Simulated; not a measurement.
**Single-point calculation, with input and output: CHILiSi (charge +1)**

The run: single-point calculation of CHILiSi, charge +1. Method and program: RKS PBE0-D4/def2-TZVPP.

The geometry comes from this level: PBE0-D4/def2-TZVP.

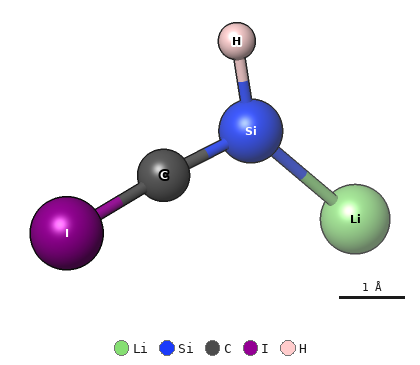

Figure 1. The structure as given in the input (ball-and-stick view, seen at a tilt). Sticks mark near contacts. Bond lengths as drawn: C–I 1.93 Å, C–Si 1.70 Å, H–Si 1.50 Å and Li–Si 2.56 Å.

## Summary

| quantity | value |
| --- | --- |
| outcome | converged |
| total energy | −17223.0473 eV |
| mean-field energy | −17222.9355 eV |
| dispersion energy | −0.1118 eV |
| SCF solution under orbital rotations | stable |
| HOMO | −10.41 eV |
| LUMO | −7.55 eV |
| hardware | 2 threads of Arm Neoverse V1, 95 GiB of memory available, shared host |
| wall time | 2.9 s (CPU time 5.4 s) |
| peak memory | 0.29 GiB |

## Input file
```yaml
crystal:
  periodic: [false, false, false]
  atoms:
    - {symbol: Li, position_ang: [-1.269694, 1.916202, 1.796780]}
    - {symbol: Si, position_ang: [0.381294, 0.460777, 0.487470]}
    - {symbol: C, position_ang: [-0.129054, -0.668594, -0.673091]}
    - {symbol: I, position_ang: [-0.834076, -1.917548, -1.967903]}
    - {symbol: H, position_ang: [1.851531, 0.209163, 0.356744]}
basis:
  gaussian: {orbitals: def2-TZVPP}
total_charge: 1
hamiltonian: {xc: pbe0, dispersion: d4}
output: {orbitals: {seedname: orbitals}}
```

Launch command:
```bash
dft run in.yaml --threads 2 --pin off --events-out ev --progress --plain --max-ram 4352MiB
```

## The program's output
```
Functional definition: PBE0
  name "PBE0"
  cite "Adamo & Barone, J. Chem. Phys. 110, 6158 (1999) doi:10.1063/1.478522"
  cite "Perdew, Burke & Ernzerhof, Phys. Rev. Lett. 77, 3865 (1996) doi:10.1103/PhysRevLett.77.3865"
  parent pbe
  parameter a = 0.25
  parameter kappa = 0.804
  parameter beta = 0.06672455060314922
  exchange = (1 - a)*pbe_x(kappa = kappa, mu = beta*pi^2/3) + a*exact_x
  correlation = pbe_c(beta = beta)
1093 factors; their error is unknown
mean field evaluation 1: about -17202.3698 eV, gradient 9.0e1 eV
mean field evaluation 2: about -17125.7605 eV, gradient 1.6e2 eV
mean field evaluation 4: about -17221.3072 eV, gradient 1.9e1 eV
mean field evaluation 8: about -17222.6407 eV, gradient 2.6e-1 eV
mean field evaluation 16: about -17222.9355 eV, gradient 3.6e-4 eV
mean field -17222.93547999 eV, -632.9312047648 hartree, gradient 4.6e-5 eV, S^2 0.000000; 0 other end points of the search recorded, 0 dependent functions left out
reference -17222.93551645 eV, -632.9312061044 hartree; 24, 24 occupied and 132, 132 virtual orbitals, 1093 factors
Total energy: -17223.04729374 eV, -632.9353138440 hartree
```

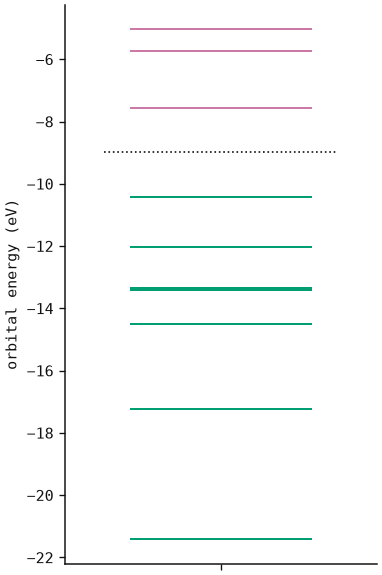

Figure 2. Orbital energies near the frontier; the dotted line parts filled from empty levels, and levels within 0.02 eV of each other stand side by side. Highest filled −10.41 eV, lowest empty −7.55 eV, 2.86 eV apart.
